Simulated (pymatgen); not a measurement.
# Rb₂CuF₄ seen with X-rays and with neutrons

Rb₂CuF₄, tetragonal, space group I4/mmm (No. 139), a = 4.195 Å and c = 13.255 Å (computed by DFT). Both patterns were computed from this one structure by kinematic theory, for Mo Kα radiation (0.7107 Å) and neutrons of 1.494 Å (nuclear scattering alone). The axis Q = 4π sin θ/λ doesn’t depend on the wavelength, so lines of the same planes stand at the same place.

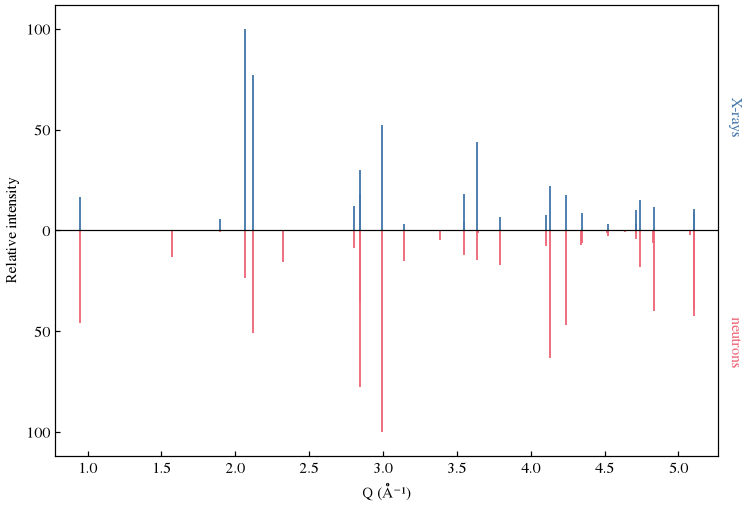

In the range that both cover, (103) (d = 3.042 Å) is the strongest line with X-rays and (200) (d = 2.098 Å) with neutrons. (114) goes from 30 % with X-rays to 78 % with neutrons. (103) goes from 100 % with X-rays to 24 % with neutrons. X-rays scatter from electrons, so Rb with 37 of them outweighs F with 9, and the atoms' scattering falls off towards high Q. Neutrons scatter from nuclei, without such a fall-off, and with scattering lengths that have nothing to do with the number of electrons: 7.1 fm for Rb, 7.7 fm for Cu and 5.7 fm for F. The X-ray pattern was computed with the atoms at rest, the neutron pattern with B factors of 1.1 to 1.4 Å². Both patterns are scaled to their strongest line in the range shown, and some weak lines are left out. The structure is taken as given: this run doesn't tell whether it is the form that the compound takes at room conditions.

What the underlying runs cost (pymatgen, Rb2CuF4), all on 1 thread of Arm Neoverse V2, shared host:

| run | wall time |
| --- | --- |
| X-ray powder pattern | 1.3 s |
| neutron powder pattern | 1.5 s |
